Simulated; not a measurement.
CuSi$_{32}$ (charge −1): geometry relaxation (part 1 of 3)

CuSi$_{32}$ (defect cell, 33 atoms in the cell, total charge −1), computed with DFT PBEsol, scalar-relativistic, plane waves, PAW, spin-polarised.

The structure derives from a Materials Project entry. It belongs to a series of runs on one base structure; here: Cu interstitial, charge -1, atoms relaxed at the host's cell.

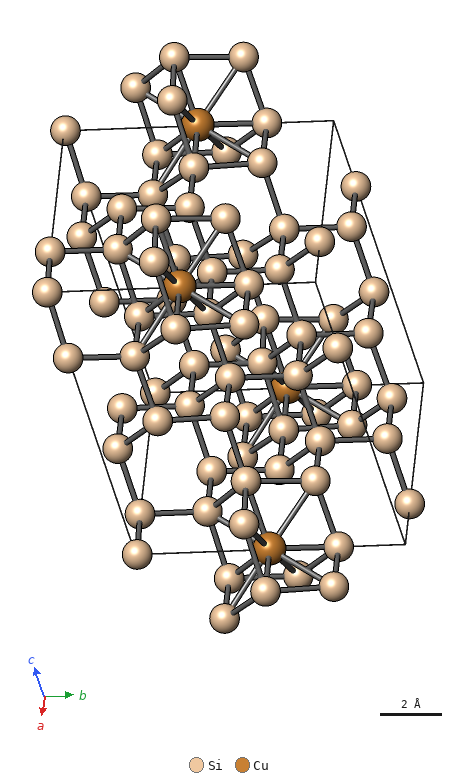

**Figure 1.** The input geometry (ball-and-stick view of the cell of the calculation, seen at an oblique angle; bonded neighbours outside the cell are drawn too). An atom can appear more than once, as a periodic image. Near neighbours in the periodic cell (some may lie outside the picture): Si has 1 Cu at 2.41 to 2.77 Å and 4 Si at 2.30 to 2.43 Å; Si has 4 Si at 2.30 to 2.38 Å; Cu has 10 Si at 2.41 to 2.77 Å.

Input file
```yaml
crystal:
  lattice:
    - [5.4338341026, 5.4338341026, -5.4338341026]
    - [-5.4338341026, -5.4338341026, -5.4338341026]
    - [-5.4338341026, 5.4338341026, 5.4338341026]
  atoms:
    - { symbol: Si, position: [0.2640324728, 0.5002902919, 0.0031000768] }
    - { symbol: Si, position: [0.5010468624, 0.2487232098, 0.0009540137] }
    - { symbol: Si, position: [0.7502382037, -0.0006028309, 0.0006922597] }
    - { symbol: Si, position: [0.7499927143, 0.5000252787, 0.5006156013] }
    - { symbol: Si, position: [0.0031304818, 0.4969838817, 0.2631084945] }
    - { symbol: Si, position: [0.2522800639, 0.2506773059, 0.2518810425] }
    - { symbol: Si, position: [0.5016820679, 0.000176765, 0.2501892331] }
    - { symbol: Si, position: [0.7520619368, 0.7510927867, 0.251791202] }
    - { symbol: Si, position: [0.0007392796, 0.7529960678, 0.0013167892] }
    - { symbol: Si, position: [0.5010217962, 0.499874711, 0.7498923221] }
    - { symbol: Si, position: [0.7401558308, 0.2422979458, 0.7394158138] }
    - { symbol: Si, position: [0.0013347683, 0.2486130958, 0.5008306953] }
    - { symbol: Si, position: [0.2503333183, 0.0001298578, 0.5009782304] }
    - { symbol: Si, position: [0.5013978375, 0.748842097, 0.5011967006] }
    - { symbol: Si, position: [0.0013267918, -0.0005548106, 0.750045725] }
    - { symbol: Si, position: [0.2524025482, 0.7512641837, 0.75189726] }
    - { symbol: Si, position: [0.2561060145, 0.7542593229, 0.0067079133] }
    - { symbol: Si, position: [0.5075773558, 0.4998221181, 0.0009047578] }
    - { symbol: Si, position: [0.7509153377, 0.2494651567, 0.0013769969] }
    - { symbol: Si, position: [0.7512309142, 0.7501141184, 0.5007048522] }
    - { symbol: Si, position: [0.0046482203, 0.7512965961, 0.2552025679] }
    - { symbol: Si, position: [0.2541726129, 0.5029559283, 0.2531482283] }
    - { symbol: Si, position: [0.5012733779, 0.2499175204, 0.2509463899] }
    - { symbol: Si, position: [0.7513395077, 0.0001867671, 0.2508402194] }
    - { symbol: Si, position: [0.0013717943, 0.0059595263, 0.0010700158] }
    - { symbol: Si, position: [0.5010352314, 0.7498074342, 0.7508163772] }
    - { symbol: Si, position: [0.7503550356, 0.5014792304, 0.7465921133] }
    - { symbol: Si, position: [0.0012711964, 0.4998813581, 0.5078626231] }
    - { symbol: Si, position: [0.2513708957, 0.2500855511, 0.5008409029] }
    - { symbol: Si, position: [0.4947929083, -0.0066948653, 0.4945042439] }
    - { symbol: Si, position: [0.0012462958, 0.2454490546, 0.7476234745] }
    - { symbol: Si, position: [0.251308597, 0.0001008865, 0.7507423441] }
    - { symbol: Cu, position: [-0.0006279693, 0.4970559563, 0.0033746418], spin: 2.0 }
  host:
    lattice:
      - [0.0, 2.7169170513, 2.7169170513]
      - [2.7169170513, 0.0, 2.7169170513]
      - [2.7169170513, 2.7169170513, 0.0]
    atoms:
      - { symbol: Si, position: [0.25, 0.25, 0.25] }
      - { symbol: Si, position: [0.0, 0.0, 0.0] }
total_charge: -1
basis:
  ecutwfc: 420
  xc_grid: 2
kpoints:
  mp_grid: { grid: [3, 3, 3], shift: [0.0, 0.0, 0.0] }
hamiltonian:
  xc: pbesol
scf:
  occupations: { method: gaussian, width: 0.02 }
output:
  forces: true
  stress: false
  eigenvalues: true
  populations: true
  charged_corrections:
    defect_position: [0.0, 0.5, 0.0]
    epsilon: [[13.2922, 0.0, 0.0], [0.0, 13.2922, 0.0], [0.0, 0.0, 13.2922]]
  write_density: true
  write_potential: true
  elf: true
  volumetric_format: npy
magnetization:
  spin_polarized: true
relax:
  adjacent_minimum: "off"
  f_tol: 0.025
  max_steps: 45
```

Machine: 4 threads of Intel Xeon @ 2.50GHz (Skylake/Cascade Lake), 32 GiB of memory available, shared host.

Launch command:
```bash
dft run input.yaml --threads 4 --pin off --max-ram 10240MiB --backend cpu --events-out ev --progress --plain --runs-dir out
```

Log
```
Engine: dft, x86_64-unknown-linux-gnu
Pseudopotentials: kind: paw
Pseudopotential: Si, paw, valence charge 4, recommended cutoff 420 eV (normal), Si.paw
Pseudopotential: Cu, paw, valence charge 19, recommended cutoff 420 eV (normal), Cu.paw
Functional definition: PBEsol
  exchange = pbesol_x
  correlation = pbesol_c
Crystal: 33 atoms, lattice volume = 641.770 Å³
Basis set: ecut = 420 eV, 12527 PW (Γ), exchange–correlation on 128×128×128 points (8 copies of the dense FFT grid, shifted against one another)
Bands: 108, of which v1, the nominal top of the filled ones, is band 74 counted from 1 (73 counted from 0)
Symmetry: 1 space group operations
Space group: P1 (ITA 1), of the structure as read, at distance tolerance 8.6e-5 Å
Magnetic group: BNS 1.1 (UNI 1), of the structure as read, at distance tolerance 8.6e-5 Å
k-points: 14 of 27 (time reversal used)
Non-local potential: Si, projectors of the file, l = 0: 2, l = 1: 2, l = 2: 2
Non-local potential: Cu, projectors of the file, l = 0: 3, l = 1: 2, l = 2: 3, l = 3: 1
PAW form: soft (Blöchl's): semilocal exchange-correlation on the pseudo side does not see the compensation charge
PAW frozen core: Si, regenerated for the run's functional, and the local potential with it (the file was generated under x = pbe(κ = 0.804, μ = 0.2195149727645171), c = pbe(β = 0.06672455060314922))
PAW frozen core: Cu, regenerated for the run's functional, and the local potential with it (the file was generated under x = pbe(κ = 0.804, μ = 0.2195149727645171), c = pbe(β = 0.06672455060314922))
PAW one-centre angular grid: Si, 110 points (default); XC on 64 Gauss nodes
PAW one-centre angular grid: Cu, 590 points (default); XC on 64 Gauss nodes
Initial density: superposition of atomic densities (chi_scale 0.1, normalization cell)
Starting moments: Σ|m| = 2 μB on 1 of 33 sites
Initial wavefunctions: pseudopotential atomic-orbital guess
Functional: x = pbesol(κ = 0.804, μ = 0.12345679012345678), c = pbesol(β = 0.046)
SCF iter   1: F=—  HF=-26486.119015 eV  |F-HF|=—  |Δ(HF+E_count)|=         —  Δρ=1.58e-1 (↑1.58e-1 ↓1.40e-1)  dr2=5.98e2  dr2_m=5.30e-1  M=1.333 μB ∫|m|=2.512 μB  β_m=0.30  ethr=3.10e-3  ⟨swp⟩=6.9  Hψ=14586  notcnv=0  defer=110
preconditioner: auto → Kerker (q_TF=auto, 2.137 Å⁻¹)  [metal: Δε(μ)=0.002 eV  Ē_g=7.794 eV  σ=0.020 eV  W_gap=0.06  n_scr=86 (ndim 8)  ℏωp=17.3 eV  f_vac=0.000  D(μ)=32.40/eV (n_scr^D=320)]
spin=Collinear: Kerker preconditioning applied to the charge; magnetization (m = ρ↑ − ρ↓) channel mixes plain (no charge-response kernel on spin).
SCF iter   2: F=—  HF=-26508.688303 eV  |F-HF|=—  |Δ(HF+E_count)|=    2.26e1  Δρ=1.09e-1 (↑4.28e-2 ↓1.09e-1)  dr2=8.90e1  dr2_m=7.39e0  M=0.000 μB ∫|m|=0.134 μB  β_m=0.30  ethr=3.10e-3  ⟨swp⟩=4.6  Hψ=13027  notcnv=0  defer=747
preconditioner: auto → Resta (q_TF=auto, 2.137 Å⁻¹)  ε∞=5.4  [insulator: Δε(μ)=0.384 eV  Ē_g=8.000 eV  σ=0.020 eV  W_gap=1.00  n_scr=86 (ndim 8)  ℏωp=16.7 eV  f_vac=0.000  D(μ)=0.00/eV (n_scr^D=0)  ε∞_Penn≈5.4]
spin=Collinear: Resta preconditioning applied to the charge; magnetization (m = ρ↑ − ρ↓) channel mixes plain (no charge-response kernel on spin).
SCF iter   3: F=—  HF=-26475.948960 eV  |F-HF|=—  |Δ(HF+E_count)|=    3.27e1  Δρ=6.60e-2 (↑2.24e-2 ↓6.60e-2)  dr2=3.55e1  dr2_m=3.34e0  M=0.000 μB ∫|m|=0.120 μB  β_m=0.30  ethr=3.10e-3  ⟨swp⟩=3.6  Hψ=8180  notcnv=0  defer=786
SCF iter   4: F=—  HF=-26470.387241 eV  |F-HF|=—  |Δ(HF+E_count)|=    5.56e0  Δρ=3.79e-2 (↑3.79e-2 ↓1.47e-2)  dr2=1.02e1  dr2_m=9.34e-1  M=0.257 μB ∫|m|=0.419 μB  β_m=0.30  ethr=3.10e-3  ⟨swp⟩=5.0  Hψ=6220  notcnv=0  defer=775
SCF iter   5: F=—  HF=-26479.795881 eV  |F-HF|=—  |Δ(HF+E_count)|=    9.41e0  Δρ=5.82e-2 (↑3.22e-2 ↓5.82e-2)  dr2=3.14e1  dr2_m=1.03e0  M=0.223 μB ∫|m|=0.225 μB  β_m=0.30  ethr=3.10e-3  ⟨swp⟩=4.1  Hψ=11781  notcnv=0  defer=789
SCF iter   6: F=—  HF=-26468.218735 eV  |F-HF|=—  |Δ(HF+E_count)|=    1.16e1  Δρ=1.85e-2 (↑1.67e-3 ↓1.85e-2)  dr2=2.05e0  dr2_m=4.59e-1  M=0.187 μB ∫|m|=0.194 μB  β_m=0.30  ethr=3.10e-3  ⟨swp⟩=3.6  Hψ=7375  notcnv=0  defer=777
SCF iter   7: F=—  HF=-26468.000534 eV  |F-HF|=—  |Δ(HF+E_count)|=   2.18e-1  Δρ=1.14e-2 (↑1.56e-3 ↓1.14e-2)  dr2=6.39e-1  dr2_m=2.35e-1  M=0.163 μB ∫|m|=0.171 μB  β_m=0.30  ethr=1.38e-3  ⟨swp⟩=2.0  Hψ=4184  notcnv=0  defer=777
SCF iter   8: F=—  HF=-26467.903457 eV  |F-HF|=—  |Δ(HF+E_count)|=   9.71e-2  Δρ=5.64e-3 (↑5.64e-3 ↓3.30e-3)  dr2=2.33e-2  dr2_m=1.17e-1  M=0.139 μB ∫|m|=0.150 μB  β_m=0.30  ethr=4.32e-4  ⟨swp⟩=3.3  Hψ=4200  notcnv=0  defer=780
Mixer restart at iter 8: flushing history
spin-set hold released at iteration 8 (site moments contracting): the magnetisation degrees of freedom join the quasi-Newton model from the next iteration; the mixer history was flushed
SCF iter   9: F=—  HF=-26467.917859 eV  |F-HF|=—  |Δ(HF+E_count)|=   1.44e-2  Δρ=4.23e-3 (↑4.23e-3 ↓2.47e-3)  dr2=1.38e-2  dr2_m=6.56e-2  M=0.121 μB ∫|m|=0.131 μB  β_m=0.65  ethr=1.58e-5  ⟨swp⟩=2.9  Hψ=4615  notcnv=0  defer=774
SCF iter  10: F=—  HF=-26467.931015 eV  |F-HF|=—  |Δ(HF+E_count)|=   1.32e-2  Δρ=4.33e-4 (↑4.18e-4 ↓4.33e-4)  dr2=3.84e-3  dr2_m=1.02e-5  M=0.054 μB ∫|m|=0.060 μB  β_m=0.80  ethr=9.35e-6  ⟨swp⟩=2.7  Hψ=4821  notcnv=0  defer=773
SCF iter  11: F=—  HF=-26467.931414 eV  |F-HF|=—  |Δ(HF+E_count)|=   3.99e-4  Δρ=3.63e-4 (↑3.63e-4 ↓3.03e-4)  dr2=1.79e-3  dr2_m=1.31e-5  M=0.048 μB ∫|m|=0.053 μB  β_m=0.63  ethr=2.59e-6  ⟨swp⟩=2.9  Hψ=5048  notcnv=0  defer=772
SCF iter  12: F=—  HF=-26467.930946 eV  |F-HF|=—  |Δ(HF+E_count)|=   4.68e-4  Δρ=8.11e-5 (↑5.09e-5 ↓8.11e-5)  dr2=7.64e-5  dr2_m=5.69e-6  M=0.040 μB ∫|m|=0.045 μB  β_m=0.73  ethr=1.21e-6  ⟨swp⟩=2.5  Hψ=4826  notcnv=0  defer=771
SCF iter  13: F=—  HF=-26467.930951 eV  |F-HF|=—  |Δ(HF+E_count)|=   5.02e-6  Δρ=2.61e-5 (↑1.77e-5 ↓2.61e-5)  dr2=6.56e-6  dr2_m=2.46e-6  M=0.031 μB ∫|m|=0.034 μB  β_m=0.77  ethr=1.06e-8  ⟨swp⟩=20.0  Hψ=33082  notcnv=0
SCF iter  14: F=—  HF=-26467.930959 eV  |F-HF|=—  |Δ(HF+E_count)|=   7.83e-6  Δρ=1.69e-5 (↑1.38e-5 ↓1.69e-5)  dr2=4.94e-7  dr2_m=1.29e-6  M=0.023 μB ∫|m|=0.026 μB  β_m=0.89  ethr=4.43e-9  ⟨swp⟩=10.9  Hψ=20986  notcnv=0
SCF iter  15: F=—  HF=-26467.930966 eV  |F-HF|=—  |Δ(HF+E_count)|=   6.88e-6  Δρ=9.19e-6 (↑8.48e-6 ↓9.19e-6)  dr2=7.67e-7  dr2_m=4.26e-7  M=0.013 μB ∫|m|=0.015 μB  β_m=0.90  ethr=3.34e-10  ⟨swp⟩=10.7  Hψ=20645  notcnv=0
SCF iter  16: F=—  HF=-26467.930969 eV  |F-HF|=—  |Δ(HF+E_count)|=   2.63e-6  Δρ=4.52e-6 (↑4.52e-6 ↓3.23e-6)  dr2=1.58e-7  dr2_m=4.66e-8  M=0.004 μB ∫|m|=0.005 μB  β_m=0.95  ethr=3.34e-10  ⟨swp⟩=10.6  Hψ=20705  notcnv=0
SCF iter  17: F=-26467.930969 eV  HF=-26467.930969 eV  |F-HF|=6.91e-11  |Δ(HF+E_count)|=   3.05e-7  Δρ=5.60e-7 (↑4.47e-7 ↓5.60e-7)  dr2=4.88e-9  dr2_m=6.99e-10  M=0.001 μB ∫|m|=0.001 μB  ethr=1.07e-10  ⟨swp⟩=9.1  Hψ=17907  notcnv=0
WARN: the starting moments were not kept: the SCF closed with an absolute magnetisation of 5.6e-4 μB, where they sum to 2 μB in size (1 site). That is at most 0.1 of that sum. Measured as dr2_m measures the in/out step, that magnetisation stands 4.6e-9 eV from none, at or under the dr2_threshold of 1.6e-5 eV: it is no larger than a step whose dr2_m would equal this threshold. The system may hold no moment; this SCF shows only that its start led to no more than that. To try another start: raise the starting moments (crystal.atoms[].spin, magnetization.per_species, magnetization.initial_magnetization, or on a non-collinear deck that types none of these the spinor_matrix: blocks that start its atoms; where the total moment is fixed, keep their sum and leave initial_magnetization as it is; typed ones take the place of any that the run laid by itself, positive ones on a crystal's lanthanoids without a Hubbard term where scf.initial_density.shell_occupations: [] is typed) or, if the notice of its spin-set hold's release reads "site moments contracting" or "site moments show no strong build", lengthen the hold (scf.mixing.spin_hold: { on: { confirm: 4 } }). Each may lead to a state that holds a moment. A second SCF, from the converged charge density, with the starting moments and any scf.initial_density.shell_occupations laid on it anew, would have followed, and was not run: the deck does not ask for one (magnetization.retry_lost_moments is false, the default). To let it run, set magnetization.retry_lost_moments: true and run the deck again, where that key's refused combinations let it; where memory then withholds it, that run's warning says so.
SCF 1 converged in 17 iterations: F = -26467.930969 eV  dr2 = 4.88e-9
  greatest PAW one-centre occupation: 1.000 electrons in one spin orbital (limit 2), on the Cu atom at site 32 (counted from 0), in its partial waves of l = 0
relax step   1: F+E_penalty+E_count = -26467.93096894 eV  Δ(F+E_penalty+E_count) = +0.000e0 eV  max|allowed force component| = 6.876e-1 eV/Å  Δτ_max = 0.0000 Å  (17 SCF iters, dr2 threshold 1.56e-5 eV, accepted)
Initial density: handed on by an earlier stage of this run
Starting moments: Σ|m| = 2 μB on 1 of 33 sites; this step starts from the density that it was given
Initial wavefunctions: those handed on with the density
iter 1 solved again at ethr=9.42e-6 eV; its pass at ethr=3.10e-3 eV (dr2=1.39e-2 eV) is discarded
SCF iter   1: F=—  HF=-26468.024388 eV  |F-HF|=—  |Δ(HF+E_count)|=         —  Δρ=1.34e-3 (↑1.34e-3 ↓1.03e-3)  dr2=1.72e-2  dr2_m=5.21e-3  M=0.001 μB ∫|m|=0.004 μB  β_m=0.30  ethr=9.42e-6  ⟨swp⟩=2.5  Hψ=9066  notcnv=0  defer=774
preconditioner: auto → Resta (q_TF=auto, 2.137 Å⁻¹)  ε∞=6.0  [insulator: Δε(μ)=0.230 eV  Ē_g=7.777 eV  σ=0.020 eV  W_gap=0.56  n_scr=86 (ndim 8)  ℏωp=17.3 eV  f_vac=0.000  D(μ)=15.54/eV (n_scr^D=86)  ε∞_Penn≈6.0]
spin=Collinear: Resta preconditioning applied to the charge; magnetization (m = ρ↑ − ρ↓) channel mixes plain (no charge-response kernel on spin).
SCF iter   2: F=—  HF=-26468.022986 eV  |F-HF|=—  |Δ(HF+E_count)|=   1.40e-3  Δρ=9.18e-4 (↑9.18e-4 ↓7.07e-4)  dr2=6.74e-3  dr2_m=2.56e-3  M=0.001 μB ∫|m|=0.003 μB  β_m=0.54  ethr=9.42e-6  ⟨swp⟩=2.4  Hψ=3166  notcnv=0  defer=774
SCF iter   3: F=—  HF=-26468.024326 eV  |F-HF|=—  |Δ(HF+E_count)|=   1.34e-3  Δρ=7.99e-4 (↑7.99e-4 ↓7.85e-4)  dr2=1.09e-2  dr2_m=1.08e-4  M=0.001 μB ∫|m|=0.001 μB  β_m=0.39  ethr=4.55e-6  ⟨swp⟩=2.1  Hψ=4502  notcnv=0  defer=774
SCF iter   4: F=—  HF=-26468.022395 eV  |F-HF|=—  |Δ(HF+E_count)|=   1.93e-3  Δρ=9.37e-5 (↑9.37e-5 ↓8.51e-5)  dr2=1.20e-4  dr2_m=1.84e-5  M=0.001 μB ∫|m|=0.001 μB  β_m=0.55  ethr=4.55e-6  ⟨swp⟩=2.0  Hψ=4552  notcnv=0  defer=774
SCF iter   5: F=—  HF=-26468.022402 eV  |F-HF|=—  |Δ(HF+E_count)|=   7.17e-6  Δρ=3.56e-5 (↑3.56e-5 ↓3.49e-5)  dr2=3.06e-5  dr2_m=4.64e-7  M=0.001 μB ∫|m|=0.001 μB  β_m=0.76  ethr=8.10e-8  ⟨swp⟩=2.0  Hψ=3169  notcnv=0  defer=774
SCF iter   6: F=-26468.022398 eV  HF=-26468.022398 eV  |F-HF|=3.05e-7  |Δ(HF+E_count)|=   4.08e-6  Δρ=3.66e-6 (↑3.66e-6 ↓3.51e-6)  dr2=5.75e-7  dr2_m=2.65e-9  M=0.000 μB ∫|m|=0.000 μB  ethr=2.00e-8  ⟨swp⟩=17.8  Hψ=29051  notcnv=0
the starting moments were not kept: the SCF closed with an absolute magnetisation of 4.5e-4 μB, where they sum to 2 μB in size (1 site). That is at most 0.1 of that sum. Measured as dr2_m measures the in/out step, that magnetisation stands 3.0e-9 eV from none, at or under the dr2_threshold of 3.0e-5 eV: it is no larger than a step whose dr2_m would equal this threshold.
SCF 2 converged in 6 iterations: F = -26468.022398 eV  dr2 = 5.75e-7
  Residual-converged pass: ⟨swp⟩=1.0  Hψ=3137  notcnv=0  max |occ|·‖R‖ = 7.0e-9 eV (tolerance 1.0e-8 eV)  dr2=5.75e-7  dr2_m=2.65e-9  dr2_onsite=9.75e-8  max |Δocc| = 1.2e-13
relax step   2: F+E_penalty+E_count = -26468.02239800 eV  Δ(F+E_penalty+E_count) = -9.143e-2 eV  max|allowed force component| = 2.240e-1 eV/Å  Δτ_max = 0.0358 Å  (6 SCF iters, dr2 threshold 2.96e-5 eV, accepted)
```

Run time: the PBEsol relaxation behind this (33 atoms in its input) took 6.1 min (wall time) on 4 threads of Intel Xeon Platinum 8259CL (Skylake/Cascade Lake). The machine was shared, so the time is rough. The program was a development build.
